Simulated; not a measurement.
## Where V_O puts its levels in the gap of YVO4 (I4_1/amd)

Charge states of V_O in YVO4 (I4_1/amd), set against the band edges. Model: a cell of 24 host atoms with 1 O taken out.

Method: place-levels on PBEsol runs: charge-transition levels and formation energies with image-charge correction and potential alignment at the atomic sites; PAW set soft_1.

**What experiment says.**

For YVO4, zircon (flux-grown single crystal), “The electronic structure of zircon-type orthovanadates: Effects of high-pressure and cation substitution” (2012, arxiv:1201.5248) gives, by optical absorption and reflectance: band gap (direct gap at ambient pressure) 3.8 eV [experimental value restated in the paper's theory part; optical absorption edge].

## 1. The structure

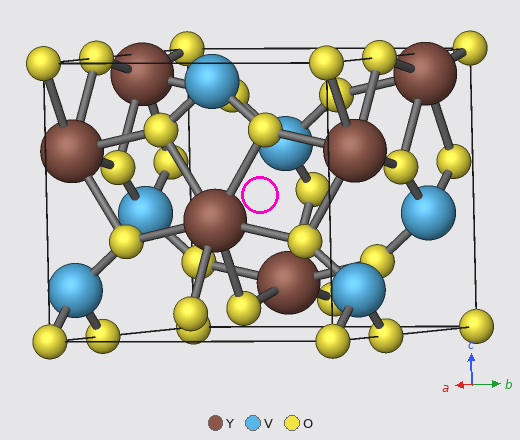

The cell as given, slightly off an axis (yttrium brown, vanadium blue, oxygen yellow). A ring marks the centre wherever it is empty. Bonds to atoms that aren't drawn are left out. Some periodic images of atoms are drawn too.

The cell holds 23 atoms: 4 Y, 4 V and 15 O. Its edges and angles: a = 7.108 Å, b = 7.108 Å, c = 6.240 Å, α = 90.0°, β = 90.0°, γ = 90.0°. It derives from YVO4 (space group I4_1/amd). Nearest the centre at fractional (0.185, 0.500, 0.575): V7 at 1.71 Å, Y2 at 2.29 Å, Y3 at 2.42 Å, O15 at 2.62 Å, O20 at 2.67 Å, O22 at 2.86 Å, O16 at 2.86 Å, O10 at 3.03 Å.

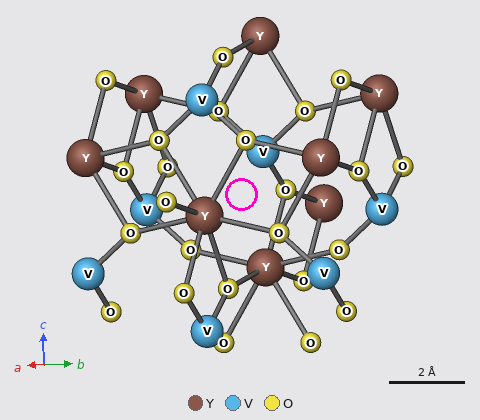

The atoms within 5 Å of the centre. A ring marks the centre wherever it is empty.

Known beforehand: the electronic dielectric constant, (4.01, 4.01, 4.89), and the static one, (9.78, 9.78, 15.47), from a response run on this crystal (DFPT, PBEsol) at that run's own cell.

The cell's shortest repeat is 6.2 Å.

## 2. The runs of each charge state

A transition level is the Fermi level at which two charge states cost the same, so each charge needs its own total energy, at its own relaxed structure.

Random displacements of about 0.05 Å break the site symmetry at the start, so that the relaxation can reach a distorted minimum if there is one. Forces are taken at one point at (¼, ¼, ¼). The cell holds 1 electron more than the neutral one, with a uniform background that keeps it neutral on the whole. The electron count is odd, so at least one spin is unpaired; this run locks the moment at 1 μB.

The sampling was tested on the host first: at the k-points planned (1x1x1 shifted 0.25 0.25 0.25) its energy lies 0.000 eV an atom from the dense-mesh value, under the bound of 0.02 eV set for this test; that bounds the host's error, not the defect's.

One of the inputs; charge, spin and start change from state to state.

qm1_M1.relax/input.yaml

```yaml
crystal:
  lattice:
    - [7.10835793, 0.0, 0.0]
    - [0.0, 7.10835793, 0.0]
    - [0.0, 0.0, 6.23950391]
  atoms:
    - { symbol: "Y", position: [0.0, 0.0, 0.0] }
    - { symbol: "Y", position: [0.5, 0.5, 0.5] }
    - { symbol: "Y", position: [0.0, 0.5, 0.25] }
    - { symbol: "Y", position: [0.5, 0.0, 0.75] }
    - { symbol: V, position: [0.0, 0.0, 0.5] }
    - { symbol: V, position: [0.5, 0.5, 0.0] }
    - { symbol: V, position: [0.0, 0.5, 0.75] }
    - { symbol: V, position: [0.5, 0.0, 0.25] }
    - { symbol: O, position: [0.18462198, 0.5, 0.57520486] }
    - { symbol: O, position: [0.68462198, 0.0, 0.07520486] }
    - { symbol: O, position: [0.0, 0.18462198, 0.32520486] }
    - { symbol: O, position: [0.5, 0.68462198, 0.82520486] }
    - { symbol: O, position: [0.0, 0.81537802, 0.32520486] }
    - { symbol: O, position: [0.5, 0.31537802, 0.82520486] }
    - { symbol: O, position: [0.31537802, 0.0, 0.07520486] }
    - { symbol: O, position: [0.81537802, 0.5, 0.57520486] }
    - { symbol: O, position: [0.0, 0.68462198, 0.92479514] }
    - { symbol: O, position: [0.5, 0.18462198, 0.42479514] }
    - { symbol: O, position: [0.18462198, 0.0, 0.67479514] }
    - { symbol: O, position: [0.68462198, 0.5, 0.17479514] }
    - { symbol: O, position: [0.31537802, 0.5, 0.17479514] }
    - { symbol: O, position: [0.81537802, 0.0, 0.67479514] }
    - { symbol: O, position: [0.0, 0.31537802, 0.92479514] }
    - { symbol: O, position: [0.5, 0.81537802, 0.42479514] }
  supercell: [1, 1, 1]
  defects: [{ vacancy: 8 }]
total_charge: -1
basis:
  ecutwfc: 420
  xc_grid: 2
hamiltonian:
  xc: pbesol
  pseudopotentials: { kind: paw, paw: { folder: soft_1 }, xc_functional: pbe }
kpoints:
  mp_grid: { grid: [1, 1, 1], shift: [0.25, 0.25, 0.25] }
magnetization:
  spin_polarized: true
  initial_magnetization: 1
  spin_locking: { lock_magnetization: hard }
scf:
  occupations: { method: fixed }
  max_iter: 60
output:
  forces: true
  charged_corrections: { epsilon: [4.01, 4.01, 4.89], static_epsilon: [9.78, 9.78, 15.47] }
relax:
  f_tol: 0.02
  max_steps: 80
  random_displacement: { amplitude: 0.05, seed: 9415 }
checkpoint:
  write: "../qm1_M1.relax.run"
  compress: false
  write_wavefunctions: true
  write_every: 100000
```

Launch:

```console
dft run input.yaml --threads 4 --pin off --max-ram 15073MiB --backend cpu --events-out ev --progress --plain --runs-dir out
```

Defect states can disperse in a cell of this size, so the energy is taken again at a 2×2×2 shifted mesh, on the relaxed structure.

The run of this state that the levels use, under PBEsol:

qm1_M1.point/input.yaml

```yaml
crystal:
  checkpoint: "../qm1_M1.relax.run"
  host: checkpoint
total_charge: -1
basis:
  ecutwfc: 420
  xc_grid: 2
hamiltonian:
  xc: pbesol
  pseudopotentials: { kind: paw, paw: { folder: soft_1 }, xc_functional: pbe }
kpoints:
  mp_grid: { grid: [2, 2, 2], shift: [0.5, 0.5, 0.5] }
magnetization:
  spin_polarized: true
  initial_magnetization: 1
  spin_locking: { lock_magnetization: hard }
scf:
  occupations: { method: fermi_dirac, width: 0.01 }
  max_iter: 60
output:
  forces: true
  eigenvalues: true
  charged_corrections:
    epsilon: [4.01, 4.01, 4.89]
    static_epsilon: [9.78, 9.78, 15.47]
    defect_position: [0.184622, 0.5, 0.575205]
  eigenstates: { localisation: true }
  populations: true
  efg: {}
checkpoint:
  read: "../qm1_M1.relax.run"
  write: "../qm1_M1.point.run"
  compress: false
  write_wavefunctions: false
  write_every: 100000
```

Relaxations under PBEsol at one point at (¼, ¼, ¼); times on 4 threads of Intel Xeon Platinum 8488C (Sapphire Rapids), shared host:

```
charge  moment (μB)  occupations    outcome  steps  largest displacement against the far atoms (Å)  time
    −1            1        fixed  converged      8                                            0.18  23 s
     0            0        fixed  converged      7                                            0.15   8 s
    +1            1        fixed  converged      7                                            0.18  14 s
     0            2        fixed  converged     15                                            0.22  33 s
```

Single points under PBEsol at a 2×2×2 shifted mesh; times on 4 threads of Intel Xeon Platinum 8488C (Sapphire Rapids), shared host:

```
charge  moment (μB)  occupations    outcome   time
    −1            1  fermi-dirac  converged   16 s
     0            0  fermi-dirac  converged  4.9 s
    +1            1  fermi-dirac  converged   12 s
     0            2  fermi-dirac  converged   13 s
```

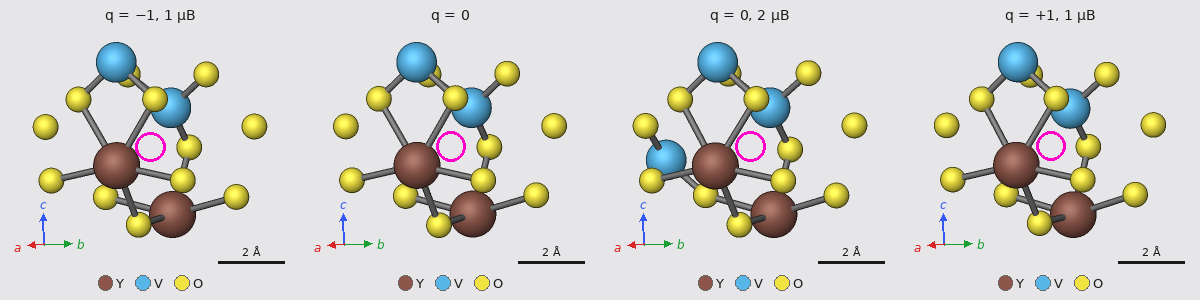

The structures near the centre after relaxation with PBEsol, by charge. A ring marks the centre wherever it is empty. Bonds to atoms that aren't drawn are left out.

Distances (Å) from the ideal centre to the nearest atoms after relaxation with PBEsol:

```
charge  moment (μB)      1.      2.      3.      4.      5.      6.
    −1            1  V 1.82  Y 2.32  O 2.49  Y 2.52  O 2.59  O 2.81
     0            0  V 1.80  Y 2.34  O 2.53  Y 2.53  O 2.59  O 2.80
     0            2  V 1.75  Y 2.45  O 2.49  Y 2.54  O 2.56  O 2.85
    +1            1  V 1.73  Y 2.41  O 2.48  O 2.53  Y 2.58  O 2.81
```

## 3. Levels against the band edges, PBEsol, a 2×2×2 shifted mesh

A charged cell interacts with its images and the background, and its potential has another zero than the host's. place-levels removes the first by a point-charge model, screened by the static dielectric constant since the ions have relaxed around the charge, and the second by comparing potentials at atoms far from the defect.

The host is a run of the defect-free crystal in the same cutoffs, grids and k-points, so that basis and sampling errors cancel in part in the differences. Its band edges come from a run of the primitive cell that searches the zone for them. Chemical potentials are energies per atom of O (O2 molecule), run with the same functional and cutoff.

levels.point.yaml

```yaml
host:
  run: host.point.run
  levels_from: { run: edges.point.run }
states: [qm1_M1.point.run, q0.point.run, qp1_M1.point.run, q0_M2.point.run]
geometry_from:
  qm1_M1.point.run: qm1_M1.relax.run
  q0.point.run: q0.relax.run
  qp1_M1.point.run: qp1_M1.relax.run
  q0_M2.point.run: q0_M2.relax.run
  host.point.run: host.relax.run
chemical_potentials:
  O:
    energy: -558.291301
    dataset: <sha256 of the dataset>
epsilon: [4.01, 4.01, 4.89]
static_epsilon: [9.78, 9.78, 15.47]
vertical:
  - { from: qm1_M1.point.run, to: qm1_M1.point_neutral.run }
  - { from: qp1_M1.point.run, to: qp1_M1.point_neutral.run }
```

Launch:

```console
dft place-levels levels.point.yaml -- --threads 4 --pin off --max-ram 15073MiB
```

Numbers of over 12 decimals in the logs are rounded to 6 here.

Log:

```text
[... repeated set-up lines and file paths are left out, and long positions are rounded to six places ...]
(+1/0) 2.445 eV above the valence edge, 0.488 eV under the conduction edge
(0/-1) 2.936 eV above the valence edge (+3.337 eV without the band-filling correction), in the conduction band
formation energy of charge +1: +3.148 eV with the Fermi level at the valence edge
formation energy of charge 0: +5.593 eV with the Fermi level at the valence edge
formation energy of charge -1: +8.528 eV with the Fermi level at the valence edge
vertical -1 to 0: no energy, since no alignment is typed
  the change from vertical[0].from (qm1_M1.point.run) to vertical[0].to (qm1_M1.point_neutral.run): by its potential at epsilon [4.01, 4.01, 4.89] it stands at 0.480 0.994 0.154, with an rms radius of about 4.1 Å (1.9 2.9 2.2 Å across the planes of the cell's [...]
vertical +1 to 0: no energy, since no alignment is typed
  the change from vertical[1].from (qp1_M1.point.run) to vertical[1].to (qp1_M1.point_neutral.run): by its potential at epsilon [4.01, 4.01, 4.89] it stands at 0.080 0.501 0.694, with an rms radius of about 1.4 Å (1.0 0.0 0.9 Å across the planes of the cell's [...]
  edges by pbesol of host.levels_from (edges.point.run), its mesh sampled to repeats of 35.50 Å (the valence edge +0.118 eV and the conduction edge -0.442 eV from those of the host's own run), gap 2.932 eV; the host is sampled to repeats of 18.92 Å
  the defect's cells are sampled to repeats of 18.92 Å, like sampling
  charge +1: -35173.3110 eV with its correction of +0.038 eV, at epsilon [9.78, 9.78, 15.47], aligned at sites: -0.2139 eV, mean over 12 atomic sites at or beyond 3.12 Å from the host's site at [0.1845, 0.5009, 0.5760] by the defect at [0.1846, 0.5000, [...]
  charge 0: +0.000 eV for its dipole among its images, +0.000 omitted
  charge -1: -35154.9300 eV with its correction of +0.193 eV, at epsilon [9.78, 9.78, 15.47], aligned at sites: +0.0585 eV, mean over 12 atomic sites at or beyond 3.12 Å from the host's site at [0.1845, 0.5009, 0.5760] by the defect at [0.1846, 0.5000, [...]
  charge 0: states[3] (q0_M2.point.run) stands 0.322 eV higher, with a moment of 2.00 μB against 0.00
  of the host: (host); of the run under geometry_from: seeded_moment_not_kept
  of states[2] (qp1_M1.point.run): its alignment with the host at atomic sites is doubtful: the mean over the far sites moves by +0.1363 eV from their farther parts to their nearer, more than 0.05 eV. [...]
  of states[1] (q0.point.run): its displacements don't fall off away from the defect: farther atoms stand 0.036 Å off the host's places. [...]
  of states[0] (qm1_M1.point.run): it parts from the run at its places by a charge that spreads by about 2.9 Å along one vector (1.2 Å or more is wide), by its potential at epsilon [4.01, 4.01, 4.89], taken for that of held ions (one typed too small widens [...]
  of states[3] (q0_M2.point.run): its displacements don't fall off away from the defect: farther atoms stand 0.053 Å off the host's places. [...]
  of vertical[0].from (qm1_M1.point.run): its moments differ from the host's by 1.2 Bohr magnetons in all (their sizes sum to 1.2), and by over 0.25 at 1 of the sites, 1 far from the defect: check that it is in the host's magnetic order and in its lowest [...]
  of vertical[0].to (qm1_M1.point_neutral.run): 1 atoms far from the defect have another moment or other orbitals than at the change's other end, and its energy holds that difference: end both runs in one magnetic state; [...]
  of vertical[1].from (qp1_M1.point.run): its displacements don't fall off away from the defect: farther atoms stand 0.05 Å off the host's places. [...]
  of vertical[1].to (qp1_M1.point_neutral.run): its displacements don't fall off away from the defect: farther atoms stand 0.05 Å off the host's places. [...]
```

It took 0.27 s on 4 threads of Intel Xeon Platinum 8488C (Sapphire Rapids), shared host.

Under PBEsol the gap is 2.93 eV, (+1/0) 2.44, (0/−1) 2.94 (with band filling) eV.

Levels between the charges placed, in eV above the valence top:

```
        gap (eV)  (+1/0)  (0/−1)
PBEsol      2.93    2.44    2.94
```

Corrections by state:

```
charge  moment (μB)  image terms and alignment (eV)  band filling (eV)                                ε used  over the lowest of its charge, as the program ranks them, band filling apart (eV)
    +1          1.0                           0.038                  -  principal values (9.78, 9.78, 15.47)                                                                              0.000
     0          0.0                           0.000                  -                                     -                                                                              0.000
    −1          1.0                           0.193             -0.401  principal values (9.78, 9.78, 15.47)                                                                              0.000
     0          2.0                           0.000                  -                                     -                                                                              0.322
```

The charged structures listed were also run neutral, and place-levels reads from each pair, by the potential or the spins, how wide the charge is by which they differ; that can be the carrier of either run.

```
charge  rms radius (Å)  spread where it is widest against the cell (Å)  wide from (Å)  reading
    +1             1.4                                            0.91           1.08   narrow
    −1             4.1                                            2.92           1.23     wide
```

The neutral runs of these pairs need not share the spin of the lowest neutral state, and very wide values only mean spread over the cell.

From the program's caveats on the states, each cut to its opening words:

- charge +1 (1 μB): its alignment with the host at atomic sites is doubtful: the mean over the far sites moves by +0.1363 eV from their farther parts to their nearer, more than [...]
- charge +1 (1 μB): the far atoms show a dipole or second moment of the defect's charge, for which the correction takes or leaves out 0.057 eV: further moments aren't read, and [...]
- charge +1 (1 μB): its displacements don't fall off away from the defect: farther atoms stand 0.05 Å off the host's places
- charge 0: its displacements don't fall off away from the defect: farther atoms stand 0.036 Å off the host's places
- charge −1 (1 μB): it parts from the run at its places by a charge that spreads by about 2.9 Å along one vector (1.2 Å or more is wide), by its potential at epsilon [4.01, 4.01, [...]
- charge −1 (1 μB): a band-filling correction moves a carrier to the host's band edge, which changes its energy by -0.401 eV
- charge −1 (1 μB): the host's ions (past the first shell or, of a walk that freed a part, those that it held) aren't shown at rest: they stand up to 0.183 Å off their sites, 1.97 [...]
- charge −1 (1 μB): the far atoms show a dipole or second moment of the defect's charge, for which the correction takes or leaves out 0.112 eV: further moments aren't read, and [...]
- charge −1 (1 μB): its moments differ from the host's by 1.2 Bohr magnetons in all (their sizes sum to 1.2), and by over 0.25 at 1 of the sites, 1 far from the defect: check that [...]
- charge −1 (1 μB): its displacements don't fall off away from the defect: farther atoms stand 0.033 Å off the host's places
- charge 0 (2 μB): its displacements don't fall off away from the defect: farther atoms stand 0.053 Å off the host's places

Chemical potentials of the elements' reference phases, run alike. Formation energies (elemental references), with the Fermi level at the valence top and at the conduction bottom (gap 2.93 eV):

```
charge  at valence top (eV)  at conduction bottom (eV)  correction included (eV)
    +1                 3.15                       6.08                      0.04
     0                 5.59                       5.59                      0.00
    −1                 8.53                       5.60                     -0.21
```

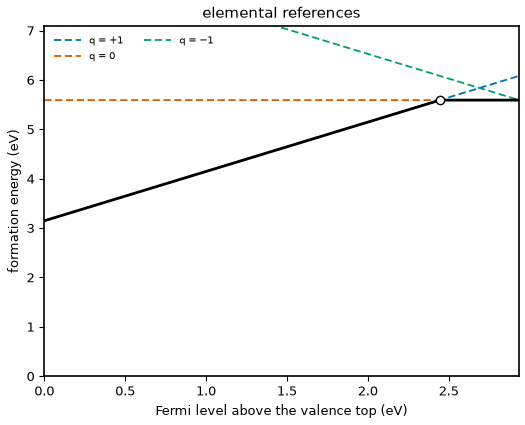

Formation energy against Fermi level; the thick line follows the lowest charge state and circles mark the transition levels.

## 4. Effect of the sampling

The relaxations' own energies give the levels at their sampling, for comparison.

levels.relax_mesh.yaml

```yaml
host:
  run: host.relax.run
  levels_from: { run: edges.relax.run }
states: [qm1_M1.relax.run, q0.relax.run, qp1_M1.relax.run, q0_M2.relax.run]
chemical_potentials:
  O:
    energy: -558.291301
    dataset: <sha256 of the dataset>
```

Launch:

```console
dft place-levels levels.relax_mesh.yaml -- --threads 4 --pin off --max-ram 15073MiB
```

Log:

```text
(+1/0) 2.376 eV above the valence edge, 0.557 eV under the conduction edge
[...]
formation energy of charge +1: +3.136 eV with the Fermi level at the valence edge
formation energy of charge 0: +5.512 eV with the Fermi level at the valence edge
formation energy of charge -1: +8.444 eV with the Fermi level at the valence edge
  edges by pbesol of host.levels_from (edges.relax.run), its mesh sampled to repeats of 35.50 Å (the valence edge +0.118 eV and the conduction edge -0.444 eV from those of the host's own run), gap 2.932 eV; the host is sampled to repeats of 9.46 Å
[... the lines on each state left out ...]
```

The job ended after 0.11 s (4 threads).

Levels between neighbouring charges, in eV above the valence top:

```
                        gap (eV)  (+1/0)  (0/−1)
one point at (¼, ¼, ¼)      2.93    2.38    2.93
  a 2×2×2 shifted mesh      2.93    2.44    2.94
```

Going from one point at (¼, ¼, ¼) to a 2×2×2 shifted mesh moves the levels that carry no band-filling term by up to 0.07 eV and formation energies against the elements by up to 0.08 eV; band-filling terms, which differ between samplings, are in these energies.

## 5. Placing the levels, PBEsol, k-mesh 1x1x1 Gamma

The energy is taken again at the zone centre alone, on the same structure.

qm1_M1.s0/input.yaml, as its differences from qm1_M1.point/input.yaml of step 2:

```diff
@@ -11,3 +11,3 @@
 kpoints:
-  mp_grid: { grid: [2, 2, 2], shift: [0.5, 0.5, 0.5] }
+  mp_grid: { grid: [1, 1, 1] }
 magnetization:
@@ -26,8 +26,5 @@
     defect_position: [0.184622, 0.5, 0.575205]
-  eigenstates: { localisation: true }
-  populations: true
-  efg: {}
 checkpoint:
   read: "../qm1_M1.relax.run"
-  write: "../qm1_M1.point.run"
+  write: "../qm1_M1.s0.run"
   compress: false
```

Wall time 3.2 s (4 threads); peak memory 0.6 GiB.

levels.s0.yaml

```yaml
host:
  run: host.s0.run
  levels_from: { run: edges.s0.run }
states: [qm1_M1.s0.run, q0.s0.run, qp1_M1.s0.run, q0_M2.s0.run]
geometry_from:
  qm1_M1.s0.run: qm1_M1.relax.run
  q0.s0.run: q0.relax.run
  qp1_M1.s0.run: qp1_M1.relax.run
  q0_M2.s0.run: q0_M2.relax.run
  host.s0.run: host.relax.run
chemical_potentials:
  O:
    energy: -558.291301
    dataset: <sha256 of the dataset>
```

Launch:

```console
dft place-levels levels.s0.yaml -- --threads 4 --pin off --max-ram 15073MiB
```

Log:

```text
(+1/0) 2.221 eV above the valence edge, 0.711 eV under the conduction edge
[...]
formation energy of charge +1: +3.098 eV with the Fermi level at the valence edge
formation energy of charge 0: +5.320 eV with the Fermi level at the valence edge
formation energy of charge -1: +8.292 eV with the Fermi level at the valence edge
  edges by pbesol of host.levels_from (edges.s0.run), its mesh sampled to repeats of 35.50 Å (the valence edge -0.038 eV and the conduction edge -0.020 eV from those of the host's own run), gap 2.932 eV; the host is sampled to repeats of 6.24 Å
[... the lines on each state left out ...]
```

Elapsed: 0.18 s, on 4 threads.

Under PBEsol the gap is 2.93 eV, (+1/0) 2.22, (0/−1) 2.97 (outside the gap) (with band filling) eV.

[end of part 1 of 2]

[Logs are printed without paths, hosts, clocks, repeated set-up lines and the standing remarks that a program may print on its own settings, such as how far it seeks lower states.]

[Hosts, paths, dates, database ids (printed as entryN), source tags and the programs' standing remarks are cut or masked in the printed files.]

[Where a table of states has a column of steps, it counts the stored structures, which are thinned; the runs took as many ionic steps or more.]

[A defect's name tells the site on which it was built; relaxed atoms can leave that site.]

[For some hosts the program warned that the k-mesh of the response run may be too coarse for force constants and the static dielectric constant; such warnings are not shown here.]
